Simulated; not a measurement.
**Molecular dynamics, with input and output: SiH$_{3}$S$_{2}$OF (part 1 of 2)**

The run: molecular dynamics of SiH$_{3}$S$_{2}$OF. Method and program: RKS r2SCAN-rvv10/6-31G*.

The geometry comes from this level: PBE0-D4/def2-TZVP. Figures and captions count atoms from 1; the log counts them from 0 in places.

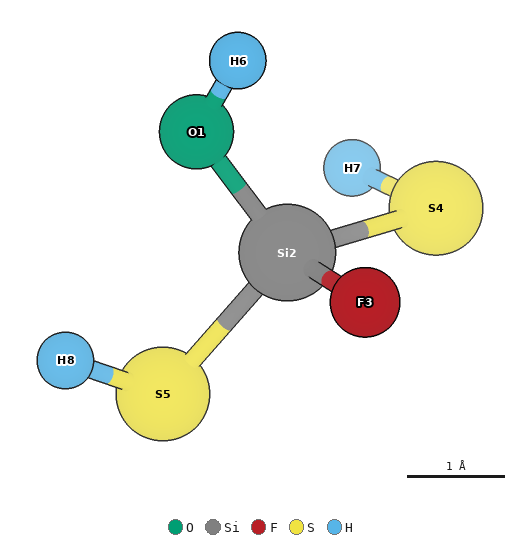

*The input geometry (ball-and-stick view, seen at a tilt; atoms are numbered from 1 in the order of the input).*

Bond lengths as drawn: F–Si 1.59 Å, H–O 0.96 Å, H–S 1.34 to 1.35 Å, O–Si 1.63 Å and S–Si 2.11 to 2.12 Å.

Input:
```yaml
crystal:
  periodic: [false, false, false]
  atoms:
    - {symbol: O, position_ang: [-0.328824, 0.712936, 1.190581]}
    - {symbol: Si, position_ang: [0.389475, -0.098765, -0.023963]}
    - {symbol: F, position_ang: [1.916507, -0.343860, 0.355059]}
    - {symbol: S, position_ang: [0.525551, 0.938869, -1.862068]}
    - {symbol: S, position_ang: [-0.686998, -1.893677, -0.263245]}
    - {symbol: H, position_ang: [0.077493, 1.536179, 1.471785]}
    - {symbol: H, position_ang: [-0.809184, 1.057079, -1.969168]}
    - {symbol: H, position_ang: [-0.991920, -1.965959, 1.045116]}
basis:
  gaussian: {orbitals: "6-31G*"}
hamiltonian: {xc: {name: r2SCAN}, dispersion: rvv10}
md: {timestep: 1 fs, n_steps: 20, ensemble: nve, temperature: 500, initial_velocities: maxwell_boltzmann, seed: 773}
```

Launch command:
```bash
dft run in.yaml --threads 4 --pin off --events-out ev --progress --plain --max-ram 10444MiB
```

Log:
```
Functional definition: r2SCAN+rVV10
  name "r2SCAN+rVV10"
  cite "Furness, Kaplan, Ning, Perdew & Sun, J. Phys. Chem. Lett. 11, 8208 (2020) doi:10.1021/acs.jpclett.0c02405"
  cite "Furness, Kaplan, Ning, Perdew & Sun, J. Phys. Chem. Lett. 11, 9248 (2020) doi:10.1021/acs.jpclett.0c03077"
  cite "Vydrov & Van Voorhis, J. Chem. Phys. 133, 244103 (2010) doi:10.1063/1.3521275"
  cite "Sabatini, Gorni & de Gironcoli, Phys. Rev. B 87, 041108(R) (2013) doi:10.1103/PhysRevB.87.041108"
  cite "Ning et al., Phys. Rev. B 106, 075422 (2022) doi:10.1103/PhysRevB.106.075422"
  parent "r2scan"
  parameter k0 = 0.174
  parameter k1 = 0.065
  parameter a1 = 4.9479
  exchange = r2scan_x(k0 = k0, k1 = k1, a1 = a1)
  correlation = r2scan_c + rvv10(11.95, 0.0093)
1025 factors; their error is unknown
mean field evaluation 1: about -34351.8640 eV, gradient 5.6e1 eV
mean field evaluation 2: about -34340.6487 eV, gradient 9.6e1 eV
mean field evaluation 4: about -34357.1571 eV, gradient 3.9e0 eV
mean field evaluation 8: about -34357.1144 eV, gradient 1.6e-1 eV
mean field evaluation 16: about -34357.1144 eV, gradient 1.7e-5 eV
mean field -34357.11443963 eV, -1262.6006675678 hartree, gradient 1.7e-5 eV, S^2 0.000000; 0 other end points of the search recorded, 0 dependent functions left out
the calculation of the forces begins
reference -34357.11444922 eV, -1262.6006679203 hartree; 33, 33 occupied and 60, 60 virtual orbitals, 1025 factors
md step     0: t =     0.00 fs  T =   500.0 K  F+E_penalty+E_count = -34357.11443963 eV  E_kin = 0.387780 eV  conserved = -34356.72665963 eV  (27 SCF iters)
these checks for a lower state are left out or cut short: starts, cluster_reference, orbital_swaps, neighbouring_geometries, increment
1025 factors; their error is unknown
mean field -34357.11413843 eV, -1262.6006564990 hartree, gradient 1.3e-5 eV, S^2 0.000000; 0 other end points of the search recorded, 0 dependent functions left out
[... from here on the field's lines of each further geometry are left out, up to the last ...]
md step     1: t =     1.00 fs  T =   500.5 K  F+E_penalty+E_count = -34357.11413843 eV  E_kin = 0.388163 eV  conserved = -34356.72597557 eV  (31 SCF iters)
md step     2: t =     2.00 fs  T =   484.2 K  F+E_penalty+E_count = -34357.10113230 eV  E_kin = 0.375502 eV  conserved = -34356.72563038 eV  (30 SCF iters)
md step     3: t =     3.00 fs  T =   458.4 K  F+E_penalty+E_count = -34357.08120595 eV  E_kin = 0.355505 eV  conserved = -34356.72570113 eV  (30 SCF iters)
md step     4: t =     4.00 fs  T =   424.7 K  F+E_penalty+E_count = -34357.05461036 eV  E_kin = 0.329349 eV  conserved = -34356.72526086 eV  (31 SCF iters)
md step     5: t =     5.00 fs  T =   390.7 K  F+E_penalty+E_count = -34357.02777811 eV  E_kin = 0.303039 eV  conserved = -34356.72473946 eV  (31 SCF iters)
md step     6: t =     6.00 fs  T =   364.8 K  F+E_penalty+E_count = -34357.00790234 eV  E_kin = 0.282918 eV  conserved = -34356.72498396 eV  (31 SCF iters)
md step     7: t =     7.00 fs  T =   341.9 K  F+E_penalty+E_count = -34356.99097875 eV  E_kin = 0.265177 eV  conserved = -34356.72580178 eV  (31 SCF iters)
md step     8: t =     8.00 fs  T =   308.2 K  F+E_penalty+E_count = -34356.96499847 eV  E_kin = 0.239045 eV  conserved = -34356.72595396 eV  (31 SCF iters)
md step     9: t =     9.00 fs  T =   262.6 K  F+E_penalty+E_count = -34356.92837346 eV  E_kin = 0.203692 eV  conserved = -34356.72468103 eV  (31 SCF iters)
md step    10: t =    10.00 fs  T =   227.2 K  F+E_penalty+E_count = -34356.89968715 eV  E_kin = 0.176189 eV  conserved = -34356.72349822 eV  (31 SCF iters)
md step    11: t =    11.00 fs  T =   220.9 K  F+E_penalty+E_count = -34356.89554215 eV  E_kin = 0.171331 eV  conserved = -34356.72421133 eV  (30 SCF iters)
md step    12: t =    12.00 fs  T =   232.9 K  F+E_penalty+E_count = -34356.90616800 eV  E_kin = 0.180623 eV  conserved = -34356.72554548 eV  (32 SCF iters)
md step    13: t =    13.00 fs  T =   240.8 K  F+E_penalty+E_count = -34356.91236951 eV  E_kin = 0.186738 eV  conserved = -34356.72563177 eV  (31 SCF iters)
md step    14: t =    14.00 fs  T =   241.5 K  F+E_penalty+E_count = -34356.91213405 eV  E_kin = 0.187306 eV  conserved = -34356.72482796 eV  (31 SCF iters)
md step    15: t =    15.00 fs  T =   248.3 K  F+E_penalty+E_count = -34356.91696120 eV  E_kin = 0.192577 eV  conserved = -34356.72438411 eV  (30 SCF iters)
md step    16: t =    16.00 fs  T =   269.3 K  F+E_penalty+E_count = -34356.93359283 eV  E_kin = 0.208860 eV  conserved = -34356.72473238 eV  (31 SCF iters)
md step    17: t =    17.00 fs  T =   299.2 K  F+E_penalty+E_count = -34356.95722326 eV  E_kin = 0.232010 eV  conserved = -34356.72521316 eV  (30 SCF iters)
md step    18: t =    18.00 fs  T =   329.6 K  F+E_penalty+E_count = -34356.98085850 eV  E_kin = 0.255641 eV  conserved = -34356.72521786 eV  (31 SCF iters)
md step    19: t =    19.00 fs  T =   358.3 K  F+E_penalty+E_count = -34357.00333350 eV  E_kin = 0.277878 eV  conserved = -34356.72545517 eV  (31 SCF iters)
the calculation of the forces begins
reference -34357.02020817 eV, -1262.5972046254 hartree; 33, 33 occupied and 60, 60 virtual orbitals, 1025 factors
1025 factors; their error is unknown
mean field evaluation 192: about -34357.0202 eV, gradient 1.4e-3 eV
mean field -34357.02019861 eV, -1262.5972042744 hartree, gradient 7.1e-6 eV, S^2 0.000000; 1 other end points of the search recorded, 0 dependent functions left out
the calculation of the forces begins
reference -34357.02020817 eV, -1262.5972046254 hartree; 33, 33 occupied and 60, 60 virtual orbitals, 1025 factors
md step    20: t =    20.00 fs  T =   379.0 K  F+E_penalty+E_count = -34357.02019861 eV  E_kin = 0.293974 eV  conserved = -34356.72622449 eV  (30 SCF iters)
```

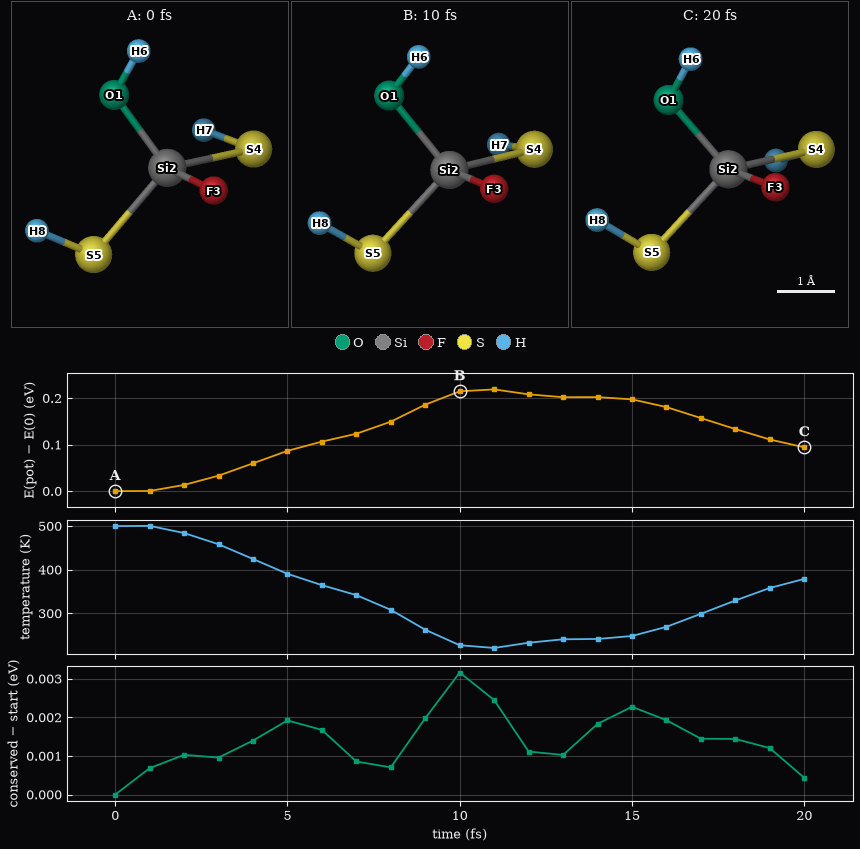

*Frames of the molecular dynamics (ball-and-stick, seen at a tilt) above the curves, on which the letters mark them.*

The trajectory kept here has 21 frames over 20 fs. The temperature starts at 500 K, ranges from 221 to 500 K and averages 277 K over the second half. The potential energy ends 0.094 eV above its first value. The conserved quantity stays within 0.0032 eV. After an unweighted best fit of the last frame on the first, the root-mean-square displacement is 0.23 Å, and H7 has moved furthest (0.44 Å).

```
Total energy: -34357.02020817 eV, -1262.5972046254 hartree
Atom 0 at    -0.343563     0.588684     1.265732 Å, force    -0.019585    -0.324442    -0.783648 eV/Å
Atom 1 at     0.391405    -0.107906    -0.064003 Å, force     0.738552     0.409052     0.954815 eV/Å
Atom 2 at     1.958281    -0.286075     0.388014 Å, force    -0.885655     0.113872    -0.478536 eV/Å
Atom 3 at     0.539734     0.960284    -1.908928 Å, force     0.314658    -0.043511     0.201003 eV/Å
Atom 4 at    -0.724345    -1.866392    -0.231553 Å, force    -0.109966    -0.407365    -0.155007 eV/Å
Atom 5 at     0.129879     1.326661     1.656973 Å, force     0.254733     0.402730     0.199213 eV/Å
Atom 6 at    -0.674415     0.673231    -2.403174 Å, force    -0.235343    -0.066155     0.126983 eV/Å
Atom 7 at    -1.049540    -1.783810     1.078046 Å, force    -0.057394    -0.084180    -0.064822 eV/Å
Dipole moment:    -0.236213     0.237242     0.199581 e Å
```

Trajectory as extended XYZ (Å, eV, eV/Å), 21 frames, from step=0 to step=20:
```
8
Properties=species:S:1:pos:R:3:forces:R:3 step=0 time_fs=0.0 energy=-34357.11444 temperature=500.0
O    -0.3288    0.7129    1.1906   -0.5515  -0.1566   0.2947
Si    0.3895   -0.0988   -0.0240    0.0072  -0.1104  -0.4349
F     1.9165   -0.3439    0.3551    0.5623  -0.1056   0.1535
S     0.5256    0.9389   -1.8621    0.0572   0.0523  -0.0830
S    -0.6870   -1.8937   -0.2632   -0.0665  -0.0517  -0.0940
H     0.0775    1.5362    1.4718    0.2147   0.3726   0.1116
H    -0.8092    1.0571   -1.9692   -0.1496   0.0605  -0.1021
H    -0.9919   -1.9660    1.0451   -0.0740  -0.0611   0.1543
8
Properties=species:S:1:pos:R:3:forces:R:3 step=1 time_fs=1.0 energy=-34357.11414 temperature=500.5
O    -0.3331    0.7093    1.2004   -0.4949  -0.6921  -0.1715
Si    0.3931   -0.1010   -0.0301   -0.3681   0.0872  -0.0545
F     1.9168   -0.3410    0.3572    0.6291  -0.0985   0.1313
S     0.5260    0.9390   -1.8629   -0.3273   0.1461  -0.2376
S    -0.6886   -1.8917   -0.2618   -0.0813  -0.0813  -0.0094
H     0.0864    1.5211    1.4718    0.3767   0.7249   0.2486
H    -0.8231    1.0512   -2.0193    0.3268  -0.0200   0.0292
H    -0.9891   -1.9483    1.0519   -0.0610  -0.0663   0.0639
8
Properties=species:S:1:pos:R:3:forces:R:3 step=2 time_fs=2.0 energy=-34357.10113 temperature=484.2
O    -0.3377    0.7053    1.2101   -0.2530  -0.7811  -0.4609
Si    0.3965   -0.1033   -0.0362   -0.7007   0.2590   0.3033
F     1.9174   -0.3381    0.3593    0.6792  -0.0892   0.1059
S     0.5264    0.9392   -1.8639   -0.6273   0.2280  -0.4077
S    -0.6902   -1.8897   -0.2603   -0.1021  -0.1110   0.0955
H     0.0989    1.5129    1.4742    0.3314   0.6516   0.2369
H    -0.8338    1.0451   -2.0691    0.7150  -0.0859   0.1756
H    -0.9869   -1.9312    1.0592   -0.0425  -0.0714  -0.0486
8
Properties=species:S:1:pos:R:3:forces:R:3 step=3 time_fs=3.0 energy=-34357.08121 temperature=458.4
O    -0.3425    0.7008    1.2195    0.1671  -0.4823  -0.5975
Si    0.3997   -0.1054   -0.0422   -0.9797   0.4045   0.6323
F     1.9183   -0.3353    0.3615    0.7078  -0.0777   0.0767
S     0.5266    0.9395   -1.8649   -0.7763   0.2921  -0.5669
S    -0.6918   -1.8877   -0.2589   -0.1220  -0.1392   0.1917
H     0.1146    1.5109    1.4788    0.0833   0.2131   0.1047
H    -0.8377    1.0381   -2.1172    0.9454  -0.1328   0.3126
H    -0.9850   -1.9148    1.0662   -0.0256  -0.0778  -0.1535
8
Properties=species:S:1:pos:R:3:forces:R:3 step=4 time_fs=4.0 energy=-34357.05461 temperature=424.7
O    -0.3471    0.6960    1.2286    0.6299  -0.0797  -0.6810
Si    0.4026   -0.1074   -0.0481   -1.2022   0.5231   0.9299
F     1.9196   -0.3326    0.3638    0.7106  -0.0635   0.0434
S     0.5266    0.9399   -1.8662   -0.7501   0.3375  -0.6901
S    -0.6935   -1.8858   -0.2573   -0.1352  -0.1650   0.2540
H     0.1310    1.5110    1.4845   -0.2292  -0.3056  -0.0486
H    -0.8326    1.0299   -2.1623    0.9921  -0.1613   0.4181
H    -0.9835   -1.8992    1.0716   -0.0160  -0.0856  -0.2257
```

Cost: the run behind this (8 atoms in its input) took 64 s of wall time on 4 threads of Arm Neoverse V2. The host was shared with other jobs. The program was a development build.
